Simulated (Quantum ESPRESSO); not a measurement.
# Monolayer T-CdI2, strain +3 %: surface electronic structure

How far below the vacuum do the levels of monolayer T-CdI2, strain +3 % lie, and where along the normal do they sit? Spin–orbit coupling is left out of the bands unless a step names it.

Program: Quantum ESPRESSO 7.5. Level of theory: DFT, PBEsol, plane waves, ultrasoft GBRV pseudopotentials, scalar-relativistic. Results are calculated unless marked as measured.

## (1) Starting point

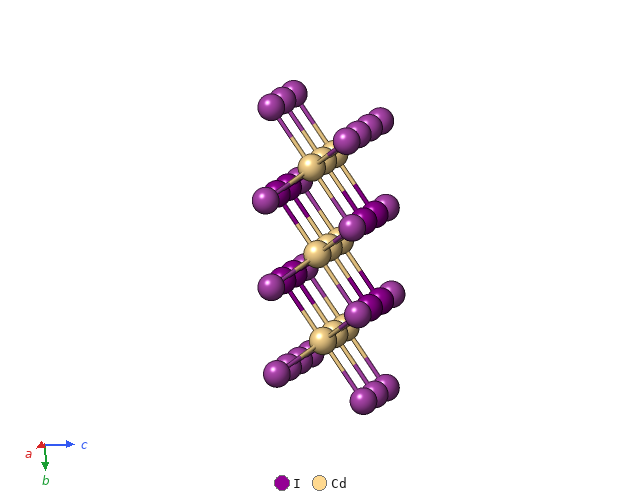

The starting structure, seen from the side, with the c axis across the page (iodine purple, cadmium orange). 2×2×1 cells are drawn. Some periodic images of atoms are drawn too.

The cell holds 3 atoms: 2 I and 1 Cd. Its edges and angles: a = 4.371 Å, b = 4.371 Å, c = 18.419 Å, α = 90.0°, β = 90.0°, γ = 120.0°. It derives from CdI2. How the cell was made: sheets cut from a layered crystal; 1 sheet; biaxial strain (%): 3. Regions: L1, 1 atom (1 I); L2, 1 atom (1 Cd); L3, 1 atom (1 I). Vacuum lies along c.

## (2) Relaxing the atoms

Levels and vacuum steps follow bond lengths, so the atoms are relaxed first. A dispersion term is on.

relax.in reads:

```
&control
  calculation = 'relax'
  prefix = 'pes'
  outdir = './tmp'
  pseudo_dir = './pp'
  tprnfor = .true.
  nstep = 45
  forc_conv_thr = 0.00117
/
&system
  ibrav = 0
  nat = 3
  ntyp = 2
  ecutwfc = 40.0
  ecutrho = 200.0
  occupations = 'smearing'
  nbnd = 21
  smearing = 'fd'
  degauss = 0.00147
  vdw_corr = 'dft-d3'
  dftd3_version = 4
/
&electrons
  conv_thr = 1.8e-08
  mixing_beta = 0.3
  electron_maxstep = 120
  mixing_mode = 'local-TF'
/
&ions
/
ATOMIC_SPECIES
I 126.9045 i_pbesol_v1.uspp.F.UPF
Cd 112.4140 cd_pbesol_v1.uspp.F.UPF
CELL_PARAMETERS angstrom
 4.371320000 0.000000000 0.000000000
 -2.185660000 3.785674168 0.000000000
 0.000000000 0.000000000 18.418525600
ATOMIC_POSITIONS crystal
I 0.333333333 0.666666667 0.592801283
Cd 0.000000000 0.000000000 0.500000000
I 0.666666667 0.333333333 0.407198717
K_POINTS automatic
6 6 1 0 0 0
```

Run with:

```console
OMP_NUM_THREADS=1 mpirun -n 4 pw.x -nk 4 -in relax.in > relax.out
```

Log:

```text
Program PWSCF v.7.5 starts

     This program is part of the open-source Quantum ESPRESSO suite
     for quantum simulation of materials; please cite
         "P. Giannozzi et al., J. Phys.:Condens. Matter 21 395502 (2009);
         "P. Giannozzi et al., J. Phys.:Condens. Matter 29 465901 (2017);
         "P. Giannozzi et al., J. Chem. Phys. 152 154105 (2020);
          URL
     in publications or presentations arising from this work. More details at

     Parallel version (MPI & OpenMP), running on       4 processor cores
     Number of MPI processes:                 4
     Threads/MPI process:                     1

     MPI processes distributed on     1 nodes
     62951 MiB available memory on the printing compute node when the environment starts

     Current dimensions of program PWSCF are:
     Max number of different atomic species (ntypx) = 10
     Max number of k-points (npk) =  40000
     Max angular momentum in pseudopotentials (lmaxx) =  4
     Message from routine setup:
     using ibrav=0 with symmetry is DISCOURAGED, use correct ibrav instead

     K-points division:     npool     =       4
     Subspace diagonalization in iterative solution of the eigenvalue problem:
     a serial algorithm will be used

     G-vector sticks info
     --------------------
     sticks:   dense  smooth     PW     G-vecs:    dense   smooth      PW
     Sum         955     745    211                98311    70329   11001

     Using Slab Decomposition

     bravais-lattice index     =            0
     lattice parameter (alat)  =       8.2606  a.u.
     unit-cell volume          =    2056.8721 (a.u.)^3
     number of atoms/cell      =            3
     number of atomic types    =            2
     number of electrons       =        26.00
     number of Kohn-Sham states=           21
     kinetic-energy cutoff     =      40.0000  Ry
     charge density cutoff     =     200.0000  Ry
     scf convergence threshold =      1.8E-08
     mixing beta               =       0.3000
     number of iterations used =            8  local-TF  mixing
     energy convergence thresh.=      1.0E-04
     force convergence thresh. =      1.2E-03
     Exchange-correlation= SLA  PW   PSX  PSC
                           (   1   4  10   8   0   0   0)
     nstep                     =           45

     celldm(1)=   8.260598  celldm(2)=   0.000000  celldm(3)=   0.000000
     celldm(4)=   0.000000  celldm(5)=   0.000000  celldm(6)=   0.000000

     crystal axes: (cart. coord. in units of alat)
               a(1) = (   1.000000   0.000000   0.000000 )
               a(2) = (  -0.500000   0.866025   0.000000 )
               a(3) = (   0.000000   0.000000   4.213493 )

     reciprocal axes: (cart. coord. in units 2 pi/alat)
               b(1) = (  1.000000  0.577350 -0.000000 )
               b(2) = (  0.000000  1.154701  0.000000 )
               b(3) = (  0.000000 -0.000000  0.237333 )

     PseudoPot. # 1 for I  read from file:
     ./pp/i_pbesol_v1.uspp.F.UPF
     Pseudo is Ultrasoft + core correction, Zval =  7.0
     Generated by new atomic code, or converted to UPF format
     Using radial grid of  893 points,  6 beta functions with:
                l(1) =   0
                l(2) =   0
                l(3) =   1
                l(4) =   1
                l(5) =   2
                l(6) =   2
     Q(r) pseudized with  8 coefficients,  rinner =    1.500   1.500   1.500
                                                       1.500   1.500

     PseudoPot. # 2 for Cd read from file:
     ./pp/cd_pbesol_v1.uspp.F.UPF
     Pseudo is Ultrasoft + core correction, Zval = 12.0
     Generated by new atomic code, or converted to UPF format
     Using radial grid of  889 points,  6 beta functions with:
                l(1) =   0
                l(2) =   0
                l(3) =   1
                l(4) =   1
                l(5) =   2
                l(6) =   2
     Q(r) pseudized with  6 coefficients,  rinner =    1.000   1.000   1.000
                                                       1.000   1.000

     atomic species   valence    mass     pseudopotential
     I                 7.00   126.90450     I ( 1.00)
     Cd               12.00   112.41400     Cd( 1.00)

     12 Sym. Ops., with inversion, found

   Cartesian axes

     site n.     atom                  positions (alat units)
         1        I      tau(   1) = (  -0.0000000   0.5773503   2.4977640  )
         2        Cd     tau(   2) = (   0.0000000   0.0000000   2.1067464  )
         3        I      tau(   3) = (   0.5000000   0.2886751   1.7157289  )

     --------------------------------------------
     DFT-D3 Dispersion Correction (3-body terms):
     --------------------------------------------
       Reference C6 values for interpolation:

         atom   Coordination number   C6
         Cd         0.000           936.38
         Cd         1.954           526.90
         I          0.000           703.93
         I          0.997           717.00

       Values used:

         atom   Coordination number  R0_AB[au]  C6      C8
         I          3.046            3.532    717.00  65856.01
         Cd         5.316            3.271    526.90  49267.81
         I          3.046            3.532    717.00  65856.01

         Molecular C6 ( Ry / a.u.^6 ) =      5848.14

     number of k points=     7  Fermi-Dirac smearing, width (Ry)=  0.0015
                       cart. coord. in units 2pi/alat
        k(    1) = (   0.0000000   0.0000000   0.0000000), wk =   0.0555556
        k(    2) = (   0.0000000   0.1924501   0.0000000), wk =   0.3333333
        k(    3) = (   0.0000000   0.3849002   0.0000000), wk =   0.3333333
        k(    4) = (   0.0000000  -0.5773503   0.0000000), wk =   0.1666667
        k(    5) = (   0.1666667   0.2886751   0.0000000), wk =   0.3333333
        k(    6) = (   0.1666667   0.4811252   0.0000000), wk =   0.6666667
        k(    7) = (   0.3333333   0.5773503   0.0000000), wk =   0.1111111

     Dense  grid:    98311 G-vectors     FFT dimensions: (  40,  40, 160)

     Smooth grid:    70329 G-vectors     FFT dimensions: (  36,  36, 144)

     Estimated max dynamical RAM per process >     151.21 MB

     Estimated total dynamical RAM >     532.85 MB

     Check: negative core charge=   -0.000002

     Initial potential from superposition of free atoms

     starting charge      25.4998, renormalised to      26.0000

     negative rho (up, down):  2.147E-02 0.000E+00
     Starting wfcs are   17 randomized atomic wfcs +    4 random wfcs

     total cpu time spent up to now is        3.0 secs

     per-process dynamical memory:    77.1 Mb

[...]
the Fermi energy is    -1.9466 ev

!    total energy              =    -244.90244460 Ry
     estimated scf accuracy    <          4.4E-10 Ry
     smearing contrib. (-TS)   =       0.00000000 Ry
     internal energy E=F+TS    =    -244.90244460 Ry

     The total energy is F=E-TS. E is the sum of the following terms:
     one-electron contribution =    -505.65553195 Ry
     hartree contribution      =     262.96375398 Ry
     xc contribution           =    -134.77328810 Ry
     ewald contribution        =     132.60591685 Ry
     DFT-D3 Dispersion         =      -0.04329537 Ry

     convergence has been achieved in   9 iterations

[...]
Forces acting on atoms (cartesian axes, Ry/au):

     atom    1 type  1   force =     0.00000000    0.00000000   -0.00122363
     atom    2 type  2   force =     0.00000000    0.00000000    0.00000000
     atom    3 type  1   force =     0.00000000    0.00000000    0.00122363

     Total force =     0.001730     Total SCF correction =     0.000025
     Energy error            =      3.8E-04 Ry
     Gradient error          =      1.2E-03 Ry/Bohr

     number of scf cycles    =   6
     number of bfgs steps    =   5

     energy             old  =    -244.9020632177 Ry
     energy             new  =    -244.9024445967 Ry

     CASE: energy            _new < energy            _old

     new trust radius        =       0.0127925043 bohr
     new conv_thr            =       0.0000000002 Ry

ATOMIC_POSITIONS (crystal)
I                0.3333333330        0.6666666670        0.5884721038
Cd               0.0000000000        0.0000000000        0.5000000000
I                0.6666666670        0.3333333330        0.4115278962

     XML data file
     NEW-OLD atomic charge density approx. for the potential

     Check: negative core charge=   -0.000002

     negative rho (up, down):  2.125E-02 0.000E+00

     total cpu time spent up to now is       88.2 secs

     per-process dynamical memory:    81.3 Mb

     Self-consistent Calculation

     iteration #  1     ecut=    40.00 Ry     beta= 0.30
     Davidson diagonalization with overlap
     ethr =  1.00E-06,  avg # of iterations =  3.0

     Threshold (ethr) on eigenvalues was too large:
     Diagonalizing with lowered threshold

     Davidson diagonalization with overlap
     ethr =  5.87E-09,  avg # of iterations =  5.0

     negative rho (up, down):  2.125E-02 0.000E+00

     total cpu time spent up to now is       91.2 secs

     total energy              =    -244.90246037 Ry
     estimated scf accuracy    <       0.00000169 Ry

     iteration #  2     ecut=    40.00 Ry     beta= 0.30
     Davidson diagonalization with overlap
     ethr =  6.48E-09,  avg # of iterations =  1.0

     negative rho (up, down):  2.126E-02 0.000E+00

     total cpu time spent up to now is       92.9 secs

     total energy              =    -244.90245999 Ry
     estimated scf accuracy    <       0.00000106 Ry

     iteration #  3     ecut=    40.00 Ry     beta= 0.30
     Davidson diagonalization with overlap
     ethr =  4.09E-09,  avg # of iterations =  2.0

     negative rho (up, down):  2.126E-02 0.000E+00

     total cpu time spent up to now is       94.7 secs

     total energy              =    -244.90246008 Ry
     estimated scf accuracy    <       0.00000004 Ry

     iteration #  4     ecut=    40.00 Ry     beta= 0.30
     Davidson diagonalization with overlap
     ethr =  1.55E-10,  avg # of iterations =  2.3

     negative rho (up, down):  2.126E-02 0.000E+00

     total cpu time spent up to now is       96.6 secs

     total energy              =    -244.90246009 Ry
     estimated scf accuracy    <          3.9E-09 Ry

     iteration #  5     ecut=    40.00 Ry     beta= 0.30
     Davidson diagonalization with overlap
     ethr =  1.50E-11,  avg # of iterations =  2.9

     negative rho (up, down):  2.126E-02 0.000E+00

     total cpu time spent up to now is       98.4 secs

     total energy              =    -244.90246009 Ry
     estimated scf accuracy    <          8.6E-10 Ry

     iteration #  6     ecut=    40.00 Ry     beta= 0.30
     Davidson diagonalization with overlap
     ethr =  3.32E-12,  avg # of iterations =  2.3

     negative rho (up, down):  2.125E-02 0.000E+00

     total cpu time spent up to now is       99.5 secs

     End of self-consistent calculation

          k = 0.0000 0.0000 0.0000 (  8801 PWs)   bands (ev):

[...]
3.1657   3.1657   3.1899   4.0182   5.1435

          k = 0.0000 0.1925 0.0000 (  8797 PWs)   bands (ev):

[...]
3.3283   3.4665   3.5980   4.4993   4.7977

          k = 0.0000 0.3849 0.0000 (  8770 PWs)   bands (ev):

[...]
3.9878   4.0997   4.3472   4.6290   5.1027

          k = 0.0000-0.5774 0.0000 (  8798 PWs)   bands (ev):

   -14.1497 -14.1390 -10.2070 -10.1247 -10.0232  -9.9899  -9.8827  -6.5951
    -5.5685  -4.2968  -4.1387  -3.1435  -3.0074  -0.3277   2.2688   3.6495
     3.8263   4.1439   5.3590   5.3617   5.6232

          k = 0.1667 0.2887 0.0000 (  8792 PWs)   bands (ev):

   -14.4053 -14.1023 -10.2017 -10.1014 -10.0651 -10.0294 -10.0203  -6.1350
    -4.7315  -4.4945  -3.6140  -3.3356  -3.0766   0.4382   2.8762   3.0182
     3.5582   3.9733   4.2307   4.6405   4.8735

          k = 0.1667 0.4811 0.0000 (  8768 PWs)   bands (ev):

   -14.1889 -14.1014 -10.1649 -10.0973 -10.0309 -10.0027  -9.9370  -6.4912
    -5.3334  -4.7084  -4.1843  -3.3444  -3.0701   0.1900   3.0438   3.5432
     4.0088   4.2383   4.8139   5.3989   5.5900

          k = 0.3333 0.5774 0.0000 (  8784 PWs)   bands (ev):

   -14.1073 -14.1073 -10.0771 -10.0771 -10.0170 -10.0009 -10.0009  -6.5318
    -5.1061  -5.1061  -4.6747  -3.2498  -3.2498   0.4149   3.5930   3.5930
     4.7077   4.8031   5.3624   5.3624   5.4085

     the Fermi energy is    -1.9489 ev

!    total energy              =    -244.90246009 Ry
     estimated scf accuracy    <          1.4E-10 Ry
     smearing contrib. (-TS)   =       0.00000000 Ry
     internal energy E=F+TS    =    -244.90246009 Ry

     The total energy is F=E-TS. E is the sum of the following terms:
     one-electron contribution =    -506.58717198 Ry
     hartree contribution      =     263.42859321 Ry
     xc contribution           =    -134.77761321 Ry
     ewald contribution        =     133.07707260 Ry
     DFT-D3 Dispersion         =      -0.04334071 Ry

     convergence has been achieved in   6 iterations

     negative rho (up, down):  2.125E-02 0.000E+00

     Forces acting on atoms (cartesian axes, Ry/au):

     atom    1 type  1   force =     0.00000000    0.00000000    0.00001798
     atom    2 type  2   force =    -0.00000000   -0.00000000    0.00000000
     atom    3 type  1   force =    -0.00000000   -0.00000000   -0.00001798

     Total force =     0.000025     Total SCF correction =     0.000009
     SCF correction compared to forces is large: reduce conv_thr to get better values
     Energy error            =      1.5E-05 Ry
     Gradient error          =      1.8E-05 Ry/Bohr

     bfgs converged in   7 scf cycles and   6 bfgs steps
     (criteria: energy <  1.0E-04 Ry, force <  1.2E-03 Ry/Bohr)

     End of BFGS Geometry Optimization

     Final energy             =    -244.9024600920 Ry

     File ./tmp/pes.bfgs deleted, as requested
Begin final coordinates

ATOMIC_POSITIONS (crystal)
I                0.3333333330        0.6666666670        0.5884721038
Cd               0.0000000000        0.0000000000        0.5000000000
I                0.6666666670        0.3333333330        0.4115278962
End final coordinates

     XML data file, charge density, pseudopotentials, collected wavefunctions

     Called by init_run:

     Called by electrons:

     Called by c_bands:

     Called by *egterg:

     Called by h_psi:
                                        0.00s GPU  (     444 calls)

     General routines

     Parallel routines

=------------------------------------------------------------------------------=
   JOB DONE.
=------------------------------------------------------------------------------=
```

Run time: 1.7 min. Hardware: 4 MPI ranks of Intel Xeon at 2.70GHz, shared host.

Relaxation path:

| step | energy less that of the first step (eV) | largest force (eV/Å) |
| --- | --- | --- |
| 1 | 0.0000 | 0.3568 |
| 2 | -0.0050 | 0.3265 |
| 3 | -0.0100 | 0.2923 |
| 4 | -0.0165 | 0.2397 |
| 5 | -0.0237 | 0.1581 |
| 6 | -0.0289 | 0.0315 |
| 7 | -0.0291 | 0.0005 |

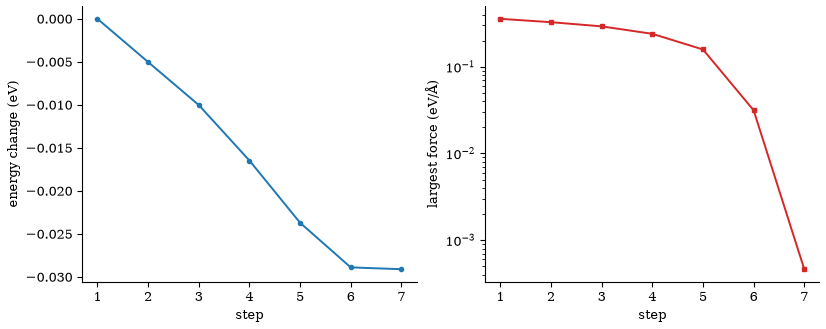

Energy and largest force along the relaxation.

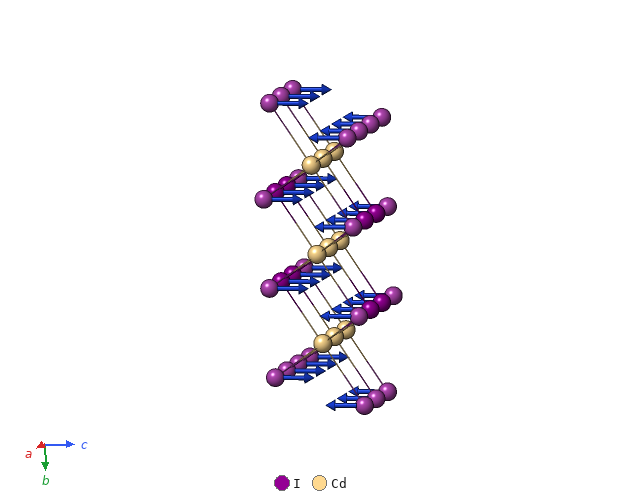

Displacements in the relaxation, exaggerated; the longest in the cell stands for 0.08 Å. 2×2×1 cells are drawn. Some periodic images of atoms are drawn too.

The atoms that moved most (Å):

| atom | dx | dy | dz | length |
| --- | --- | --- | --- | --- |
| I3 | 0.000 | 0.000 | 0.080 | 0.080 |
| I1 | 0.000 | 0.000 | -0.080 | 0.080 |

Final coordinates:

```cif
data_structure
_symmetry_space_group_name_H-M 'P 1'
_symmetry_Int_Tables_number 1
_cell_length_a 4.3713
_cell_length_b 4.3713
_cell_length_c 18.4185
_cell_angle_alpha 90.000
_cell_angle_beta 90.000
_cell_angle_gamma 120.000
_cell_volume 304.80
loop_
_atom_site_label
_atom_site_type_symbol
_atom_site_fract_x
_atom_site_fract_y
_atom_site_fract_z
_atom_site_occupancy
I1 I 0.33333 0.66667 0.58847 1
Cd2 Cd 0.00000 0.00000 0.50000 1
I3 I 0.66667 0.33333 0.41153 1
```

Numbers from this step:

```yaml
free_energy: -3332.0677 eV
fermi_energy: -1.949 eV
gap_on_the_k_mesh: 2.576 eV
```

The relaxation ends 9.7 meV an atom lower, with a largest force of 4.6e-4 eV/Å.

(Part 1 of 3 ends here.)

[Logs are printed without paths, hosts, clocks, repeated set-up lines and the standing remarks that a program may print on its own settings, such as how far it seeks lower states.]

[Hosts, paths, dates, database ids (printed as entryN), source tags and the programs' standing remarks are cut or masked in the printed files.]

[Maps of the electrostatic potential energy from the unnamed code leave out the sawtooth potential of an applied field or a dipole correction, so their vacuum need not be flat; work functions include it.]
